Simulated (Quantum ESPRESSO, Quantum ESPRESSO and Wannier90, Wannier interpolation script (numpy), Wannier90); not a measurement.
# Fe: Hall response at cheaper and tighter settings

Cheaper and tighter settings are run for Fe. Which results move, and what do they cost?

Program: Quantum ESPRESSO and Wannier90. Level of theory: PBE, plane waves, spinors with spin–orbit coupling; Wannier interpolation. Results are calculated unless marked as measured.

**What experiment says.** Anomalous Hall conductivity: 1032 S/cm (counted along the magnetisation); bulk iron, as quoted in X. Wang, D. Vanderbilt, J. R. Yates and I. Souza, arXiv:0708.0858 (2007), Table II.

The database entry behind the starting cell differs from later determinations by our own check (an axis about 0.7 % long against later determinations), so it need not match the best structure at ambient conditions.

## (1) Starting point

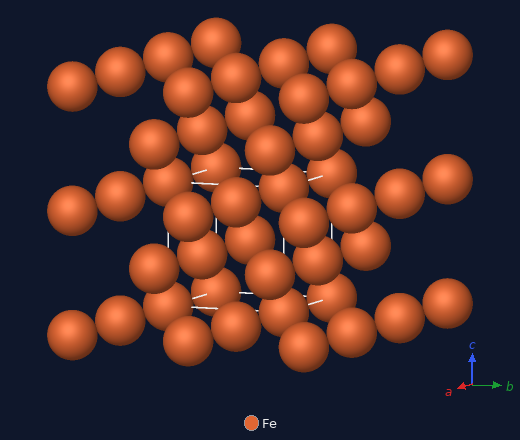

The cell as given, slightly off an axis (iron orange). 3×2×2 cells are drawn. This picture shows the conventional cell, with its axes. Some periodic images of atoms are drawn too.

As a file:

```cif
data_structure
_symmetry_space_group_name_H-M 'Im-3m'
_symmetry_Int_Tables_number 229
_cell_length_a 2.8860
_cell_length_b 2.8860
_cell_length_c 2.8860
_cell_angle_alpha 90.000
_cell_angle_beta 90.000
_cell_angle_gamma 90.000
_cell_volume 24.04
loop_
_atom_site_label
_atom_site_type_symbol
_atom_site_symmetry_multiplicity
_atom_site_Wyckoff_symbol
_atom_site_fract_x
_atom_site_fract_y
_atom_site_fract_z
_atom_site_occupancy
Fe1 Fe 2 a 0.00000 0.00000 0.00000 1
```

The cell is taken from the Crystallography Open Database. 

## (2) The state with spin–orbit coupling, Quantum ESPRESSO

Anomalous and spin Hall currents need spin–orbit coupling here, so the states are spinors from the start. The run fixes the density and the energy scale for the windows of the Wannier step. With the coupling on, the direction of the moments lowers the symmetry and decides which components may be finite.

Starting order: parallel moments, majority spin along (0.00, 0.00, 1.00).

Contents of scf.in:

```
&control
  calculation = 'scf', prefix = 'w', outdir = './tmp', pseudo_dir = './pseudo'
/
&system
  ibrav = 0, nat = 1, ntyp = 1
  ecutwfc = 68
  occupations = 'smearing', smearing = 'fd', degauss = 0.003675
  nbnd = 29
  noncolin = .true., lspinorb = .true.
  starting_magnetization(1) = 0.262, angle1(1) = 0.0000, angle2(1) = 0.0000
/
&electrons
  conv_thr = 1e-09, mixing_beta = 0.4, mixing_mode = 'plain', electron_maxstep = 100
/
CELL_PARAMETERS angstrom
 -1.44300000 1.44300000 1.44300000
 1.44300000 -1.44300000 1.44300000
 1.44300000 1.44300000 -1.44300000
ATOMIC_SPECIES
 Fe 1.0 Fe.upf
ATOMIC_POSITIONS crystal
 Fe 0.00000000 0.00000000 0.00000000
K_POINTS automatic
 8 8 8 0 0 0
```

On the command line:

```console
> OMP_NUM_THREADS=1 mpirun -n 4 pw.x -nk 4 -in scf.in > scf.out
```

Output:

```text
[excerpt: banner, timings and solver notes left out]
Program PWSCF v.7.5 starts
     bravais-lattice index     =            0
     lattice parameter (alat)  =       4.7231  a.u.
     unit-cell volume          =      81.1065 (a.u.)^3
     number of atoms/cell      =            1
     number of atomic types    =            1
     number of electrons       =        16.00
     number of Kohn-Sham states=           29
[...]
Called by *egterg:
     Called by h_psi:
                                        0.00s GPU  (     681 calls)
     General routines
     Parallel routines
=------------------------------------------------------------------------------=
   JOB DONE.
=------------------------------------------------------------------------------=
=------------------------------------------------------------------------------=
   JOB DONE.
=------------------------------------------------------------------------------=
[key lines of the parts left out:]
total magnetization       =     0.00     0.00     2.47 Bohr mag/cell
!    total energy              =    -250.61268781 Ry
the Fermi energy is    17.2661 ev
convergence has been achieved in  12 iterations
```

Wall time 10 s (4 MPI ranks of Arm Neoverse V2, shared host).

Numbers from this step:

```
Fermi energy           : 17.27 eV
magnetization          : 0, 0, 2.47 μB
absolute magnetization : 2.64 μB
```

The run ends ferromagnetic, in the typed pattern.

## (3) States on the Wannier mesh

This interface needs every point of a uniform mesh, without symmetry, and many empty states for the outer window.

Contents of nscf.in:

```
&control
  calculation = 'nscf', prefix = 'w', outdir = './tmp', pseudo_dir = './pseudo', verbosity = 'low'
/
&system
  ibrav = 0, nat = 1, ntyp = 1
  ecutwfc = 68
  occupations = 'smearing', smearing = 'fd', degauss = 0.003675
  nbnd = 46
  noncolin = .true., lspinorb = .true.
  starting_magnetization(1) = 0.262, angle1(1) = 0.0000, angle2(1) = 0.0000
  nosym = .true., noinv = .true.
/
&electrons
  conv_thr = 1e-09, mixing_beta = 0.4, mixing_mode = 'plain', electron_maxstep = 100, diago_full_acc = .true.
/
CELL_PARAMETERS angstrom
 -1.44300000 1.44300000 1.44300000
 1.44300000 -1.44300000 1.44300000
 1.44300000 1.44300000 -1.44300000
ATOMIC_SPECIES
 Fe 1.0 Fe.upf
ATOMIC_POSITIONS crystal
 Fe 0.00000000 0.00000000 0.00000000
K_POINTS crystal
125
 0.0000000000 0.0000000000 0.0000000000 0.00800000
 0.0000000000 0.0000000000 0.2000000000 0.00800000
 0.0000000000 0.0000000000 0.4000000000 0.00800000
 ... (the rest of the uniform mesh)
```

On the command line:

```console
> OMP_NUM_THREADS=1 mpirun -n 4 pw.x -nk 4 -in nscf.in > nscf.out
```

Output:

```text
[excerpt: banner, timings and solver notes left out]
[banner, memory and clock lines left out]
     bravais-lattice index     =            0
     lattice parameter (alat)  =       4.7231  a.u.
     unit-cell volume          =      81.1065 (a.u.)^3
     number of atoms/cell      =            1
     number of atomic types    =            1
     number of electrons       =        16.00
     number of Kohn-Sham states=           46
     kinetic-energy cutoff     =      68.0000  Ry
     charge density cutoff     =     272.0000  Ry
[...]
new r_m :   0.4125 (alat units)  1.9483 (a.u.) for type    1
     The potential is recalculated from file :
     ./tmp/w.save/charge-density
     Starting wfcs are   20 randomized atomic wfcs +   26 random wfcs
     Band Structure Calculation
     End of band structure calculation
     Number of k-points >= 100: set verbosity='high' to print the bands.
     the Fermi energy is    17.2804 ev
     (compare with:    17.2661 eV, computed in scf)
     XML data file, pseudopotentials, collected wavefunctions
                                        0.00s GPU  (     872 calls)
                                        0.00s GPU  (     872 calls)
```

Run time: 18 s. Hardware: 4 MPI ranks; 73 s of CPU time.

## (4) The interface to Wannier90

Overlaps between neighbouring points give spreads and the position operator; the spin matrices serve the spin current.

Contents of pw2wan.in:

```
&inputpp
  outdir = './tmp', prefix = 'w', seedname = 'w'
  write_mmn = .true., write_amn = .true., write_spn = .true., spn_formatted = .true.
/
```

On the command line:

```console
> OMP_NUM_THREADS=1 mpirun -n 4 pw2wannier90.x -in pw2wan.in > pw2wannier90.out
```

Output:

```text
[excerpt: banner, timings and solver notes left out]
[banner, memory and clock lines left out]
     Reading nscf_save data
     ./tmp/w.save/
     IMPORTANT: XC functional enforced from input :
     Exchange-correlation= PBE
                           (   1   4   3   4   0   0   0)
     Any further DFT definition will be discarded
     Please, verify this is what you really want
     Reading collected, re-writing distributed wavefunctions
      Spin CASE ( non-collinear )
  Wannier mode is: standalone
  -----------------
  *** Reading nnkp
  -----------------
[...]
0.000000    0.000000    0.000000  1  1  1    1.000000
[... cut ...]
  *** Compute  A projections
  Number of local k points =      125
  AMN calculated
  ---------------
  *** Compute  M
  ---------------
  Number of local k points =      125
  MMN calculated
  ------------------
  *** Compute  Spin
  ------------------
  Number of local k points =      125
  SPIN calculated
  *** Orbital terms are not computed
  *** SHC terms are not computed
  ----------------
  *** Write bands
  ----------------
  *** Plot info is not printed
  *** Parity info is not printed
  ------------
  *** Stop pp
  ------------
     Internal routines:
     Internal routines:
```

Run time: 9.4 s. Hardware: 4 MPI ranks; 37 s of CPU time.

## (5) Wannier90

The subspace is chosen for smoothness across the zone with the frozen states kept; with no localisation steps the functions are the projections of the trial orbitals on that subspace.

Contents of w.win:

```
num_wann = 18
num_bands = 38
exclude_bands = 1-8
dis_win_max = 67.35
dis_froz_max = 19.27
dis_num_iter = 40
dis_conv_tol = 1e-7
dis_mix_ratio = 0.8
num_iter = 0
conv_tol = 1e-6
conv_window = 4
num_print_cycles = 50
guiding_centres = true
spinors = true
spn_formatted = true
write_u_matrices = true
begin projections
f=0.000000,0.000000,0.000000:s;p;d
end projections
begin unit_cell_cart
ang
 -1.44300000 1.44300000 1.44300000
 1.44300000 -1.44300000 1.44300000
 1.44300000 1.44300000 -1.44300000
end unit_cell_cart
begin atoms_frac
Fe 0.00000000 0.00000000 0.00000000
end atoms_frac
mp_grid = 5 5 5
begin kpoints
 0.0000000000 0.0000000000 0.0000000000
 0.0000000000 0.0000000000 0.2000000000
 0.0000000000 0.0000000000 0.4000000000
 ... (the rest of the uniform mesh)
end kpoints
```

On the command line:

```console
> OMP_NUM_THREADS=1 mpirun -n 4 wannier90.x w > wannier90.out
```

Output:

```text
[excerpt: banners, tables of k-points and intermediate centres left out]
                                    SYSTEM
                                    ------
                              Lattice Vectors (Ang)
                    a_1    -1.443000   1.443000   1.443000
                    a_2     1.443000  -1.443000   1.443000
                    a_3     1.443000   1.443000  -1.443000
                   Unit Cell Volume:      12.01874  (Ang^3)
                        Reciprocal-Space Vectors (Ang^-1)
                    b_1     0.000000   2.177126   2.177126
[...]
 All done: wannier90 exiting
```

Wannier90's subspace iteration was stopped at its cap, which is common practice; the check of the interpolation is the first test of the model.

This step gave:

- gauge-invariant spread: 9.620 Å²
- diagonal spread: 1.03e-5 Å²
- off-diagonal spread: 7.691 Å²
- total spread: 17.31 Å²

Interpolated by postw90 (geninterp) along a path through the zone, the model misses the run's bands near the Fermi energy by 40 meV r.m.s. (315 meV at most).

## (6) Interpolation on dense meshes

Now the model is summed over the zone. Several meshes show the convergence; the finer ones use the symmetry of the state to skip equivalent points.

A script takes Wannier90's subspace and gauge as they are, with no iterations of its own, and reads the exact spin matrices. Pairs of states closer than 0.02 eV are damped in the spin and orbital sums (the key broadening serves the optics alone). Meshes are rounded to multiples of the Wannier mesh, and the results are averaged over the point group, which imposes its zeros and equalities. Vectors are given as (σ_yz, σ_zx, σ_xy). The axis is that of the majority spin, which the programs print as a positive magnetization (up less down electrons); the magnetic moment of electrons points against their spin, so papers that count along it give the other sign.

Contents of berry.in:

```
seed = w
model = wannier90
reduce_mesh = true
fermi_energy = 17.26610
temperature = 300
threads = 4
electrons = 8
moments = -0.000 0.000 2.549
meshes = 50 50 50  105 105 105  155 155 155
outer_window = 8.98 67.35
frozen_window = 8.98 19.27
broadening = 0.2
plane = -0.5 -0.5 -0.0  1 0 0  0 1 0
plane_points = 61
node_window = 0.2
node_mesh = 14
```

On the command line:

```console
> python berry.py berry.in
```

Output:

```text
Wannier interpolation of Berry-phase quantities

 bands 38, functions 18, k-points 125 (5 5 5), neighbours 12
 states in the outer window: 30 to 37; frozen: 8 to 11
 subspace: Omega_I = 9.6198 A^2 [...]; least singular value of the projections 2.43e-01; [...]; share on the trial orbitals 0.9869
 total spread 17.3105 A^2
   n      centre (A)                     spread (A^2)
   1    0.0000    0.0000    0.0000     1.4970
   2    0.0000    0.0000    0.0000     1.5116
   3    0.0000    0.0000    0.0000     1.4697
   4    0.0000    0.0000    0.0000     1.5045
   5    0.0000    0.0000    0.0000     1.4697
   6    0.0000    0.0000    0.0000     1.5045
[...]
sums are averaged over 16 operations of the point group (8 with time reversal)
 Fermi level of the model for 8 electrons at 300 K: 17.2849 eV (+19 meV from the typed one)
 model ready after 6 s

 anomalous Hall conductivity at the Fermi level (S/cm)
   mesh            T = 0: yz          zx          xy    |  T: yz          zx          xy       seconds   points summed
   50   50   50          0.0         0.0      -456.3  |         0.0         0.0      -494.7      14.1    125000
  105  105  105          0.0         0.0      -328.5  |         0.0         0.0      -517.2      10.4     90750
  155  155  155          0.0         0.0      -439.3  |         0.0         0.0      -586.2      30.7    272000
 mesh 50 50 50: spin Hall z:xy x:yz y:zx      42.1     824.1     810.1; orbital    1399.5    1483.4    1429.4; Nernst   0.000   0.000   0.224
 mesh 105 105 105: spin Hall z:xy x:yz y:zx      44.7     835.2     827.7; orbital    1405.2    1434.2    1436.9; Nernst   0.000   0.000  -0.393
 mesh 155 155 155: spin Hall z:xy x:yz y:zx      48.5     848.9     842.4; orbital    1400.7    1422.9    1432.3; Nernst   0.000   0.000   0.848
 largest part removed by the averaging on the shifted mesh 50 50 50 (noise of model and mesh): ahc 44, shc 109, ohc 34

 at the Fermi level, T = 300 K: states below 8.000, density of states 1.156 /eV a cell
 anomalous Nernst conductivity yz zx xy (A/(m K)):     0.000     0.000     0.848
 plasma energies xx yy zz (eV):    6.372    6.372    6.348
 spin moment of the model (muB):    0.000    0.000    2.491
 orbital moment about the atoms (muB):   0.0000   0.0000   0.0595
 spin Hall conductivity ((hbar/e) S/cm); rows current, columns field
   x         0.0        0.0        0.0
             0.0        0.0      848.9
             0.0     -842.4        0.0
   y         0.0        0.0     -848.9
             0.0        0.0        0.0
           842.4        0.0        0.0
   z         0.0       48.5        0.0
           -48.5        0.0        0.0
             0.0        0.0        0.0
 orbital (atom-centred) Hall conductivity ((hbar/e) S/cm); rows current, columns field
   x         0.0        0.0        0.0
             0.0        0.0     1422.9
             0.0    -1432.3        0.0
   y         0.0        0.0    -1422.9
             0.0        0.0        0.0
          1432.3        0.0        0.0
   z         0.0     1400.7        0.0
         -1400.7        0.0        0.0
             0.0        0.0        0.0
[...]
curvature map on 61 x 61 points: largest |Omega| x y z (A^2)       15.8       15.8       22.2

 touching points of neighbouring bands within 0.2 eV: 25 found (2 s; the search isn't exhaustive)
    k (fractional)              lower band  E-EF (eV)  Chern number
   0.2159  -0.2159  -0.4968        7       0.026 line or unresolved
  -0.2159   0.2159  -0.4968        7       0.026 line or unresolved
   0.1784  -0.1784   0.1592        8       0.140 line or unresolved
  -0.1784   0.1784   0.1592        8       0.140 line or unresolved
   0.0708   0.4562  -0.0708        7       0.049 line or unresolved
   0.4562   0.0708  -0.0708        7       0.049 line or unresolved
  -0.4195   0.4195  -0.1905        7      -0.162 line or unresolved
   0.4195  -0.4195  -0.1905        7      -0.162 line or unresolved
  -0.1586   0.1586  -0.1765        8       0.139 line or unresolved
   0.1586  -0.1586  -0.1765        8       0.139 line or unresolved
   0.0917  -0.0917   0.0952        8       0.108 line or unresolved
  -0.0917   0.0917   0.0952        8       0.108 line or unresolved
   0.1163  -0.1163   0.1096        8       0.109 line or unresolved
   0.0877  -0.0877  -0.0893        8       0.109 line or unresolved
  -0.0877   0.0877  -0.0892        8       0.109 line or unresolved
   0.0374   0.0374  -0.0374        9       0.145       -1
  -0.4713  -0.4713   0.4713        6      -0.103       +1
   0.1225  -0.1225   0.1306        8       0.112 line or unresolved
  -0.4562  -0.0708   0.0708        7       0.049 line or unresolved
  -0.0708  -0.4562   0.0708        7       0.049 line or unresolved
  -0.4562  -0.0708   0.4562        7       0.049 line or unresolved
  -0.0708  -0.4562   0.4562        7       0.049 line or unresolved
  -0.0374  -0.0374   0.0374        9       0.145       +1
   0.0708   0.4562  -0.4562        7       0.049 line or unresolved
   0.4562   0.0708  -0.4562        7       0.049 line or unresolved

 done after 65 s
```

The job ended after 65 s (4 threads; peak memory 0.22 GiB).

The model follows the run's bands within 1.5 eV of the Fermi energy to 40 meV r.m.s. and 315 meV at worst, inside the 50 and 400 meV that were set as limits.

On the meshes from coarse to fine the Hall conductivity along the spin axis at 300 K reads -495, -517 and -586 S/cm. The last step changes it by about 12 %, so the sum is not converged.

On the meshes from coarse to fine the spin Hall component z:xy at 300 K reads 42, 45 and 48 (hbar/e) S/cm. The last step changes it by about 8 %, in the same direction as the step before and not much less, so it is still drifting.

T = 300 K, mesh [155, 155, 155]. Table of anomalous Hall conductivity, xy by shift of the Fermi energy, zero at the neutral filling:

| shift of the Fermi energy (eV) | anomalous Hall conductivity, xy (S/cm) |
| --- | --- |
| -1.50 | 116 |
| -1.25 | -340 |
| -1.00 | -1180 |
| -0.75 | 362 |
| -0.50 | 115 |
| -0.25 | -457 |
| 0.00 | -586 |
| 0.25 | -606 |
| 0.50 | -414 |
| 0.75 | -355 |
| 1.00 | -365 |
| 1.25 | -356 |
| 1.50 | -368 |

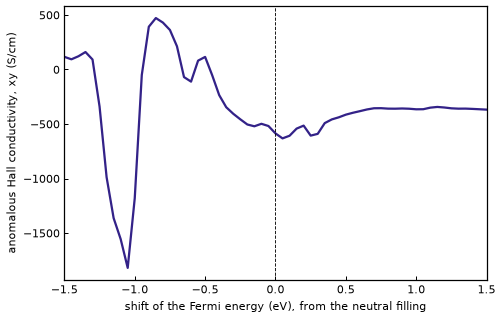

Anomalous Hall conductivity, xy, plotted against shift of the Fermi energy.

T = 300 K, mesh [155, 155, 155]. Spin Hall conductivity, z:xy against shift of the Fermi energy, zero at the neutral filling:

| shift of the Fermi energy (eV) | spin Hall conductivity, z:xy ((hbar/e) S/cm) |
| --- | --- |
| -1.50 | -199 |
| -1.25 | -107 |
| -1.00 | 828 |
| -0.75 | 92.1 |
| -0.50 | -31 |
| -0.25 | 202 |
| 0.00 | 48.5 |
| 0.25 | -135 |
| 0.50 | -145 |
| 0.75 | -122 |
| 1.00 | -96.4 |
| 1.25 | -50.4 |
| 1.50 | -8.4 |

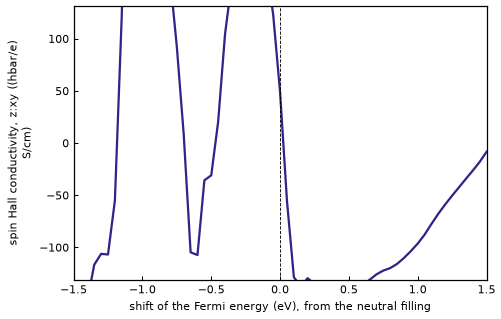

Spin Hall conductivity, z:xy against shift of the Fermi energy.

## (7) The state with spin–orbit coupling, Quantum ESPRESSO

The chain is run anew with the cutoff, the self-consistent mesh, the Wannier mesh and the top of the frozen window raised together, so their effects aren't told apart.

Starting order: parallel moments, majority spin along (0.00, 0.00, 1.00).

Changes to scf.in since step 2:

```diff
@@ -5,3 +5,3 @@
   ibrav = 0, nat = 1, ntyp = 1
-  ecutwfc = 68
+  ecutwfc = 77
   occupations = 'smearing', smearing = 'fd', degauss = 0.003675
@@ -23,2 +23,2 @@
 K_POINTS automatic
- 8 8 8 0 0 0
+ 10 10 10 0 0 0
```

On the command line:

```console
> OMP_NUM_THREADS=1 mpirun -n 4 pw.x -nk 4 -in scf.in > scf.out
```

Output:

```text
[excerpt: banner, timings and solver notes left out]
[banner, memory and clock lines left out]
     bravais-lattice index     =            0
     lattice parameter (alat)  =       4.7231  a.u.
     unit-cell volume          =      81.1065 (a.u.)^3
     number of atoms/cell      =            1
     number of atomic types    =            1
     number of electrons       =        16.00
[...]
xc contribution           =     -35.53848447 Ry
     ewald contribution        =    -170.82628139 Ry
     total magnetization       =    -0.00    -0.00     2.32 Bohr mag/cell
     absolute magnetization    =     2.50 Bohr mag/cell
     convergence has been achieved in  13 iterations
     XML data file, charge density, pseudopotentials, collected wavefunctions
                                        0.00s GPU  (    1218 calls)
                                        0.00s GPU  (    1218 calls)
[key lines of the parts left out:]
!    total energy              =    -250.64129163 Ry
the Fermi energy is    17.2707 ev
```

Wall time 29 s (4 MPI ranks); 1.9 min of CPU time.

This step gave:

- Fermi energy: 17.27 eV
- magnetization: 0, 0, 2.32 μB
- absolute magnetization: 2.5 μB

The run ends ferromagnetic, in the typed pattern.

Against the run before, the free energy moves by -389 meV an atom.

[end of part 1 of 3]

[Logs and program files are shortened in this print: banners, set-up blocks, solver, clock and traceback lines can be left out without a mark of their own.]

[Logs are printed without paths, hosts, clocks, repeated set-up lines and the standing remarks that a program may print on its own settings, such as how far it seeks lower states.]

[Hosts, paths, dates, database ids (printed as entryN), source tags and the programs' standing remarks are cut or masked in the printed files.]

[Where a cell is said to come from a database of computed structures, the database is the Materials Project.]

[Lattice constants of own cells that a recipe calls measured were typed without a cited source.]
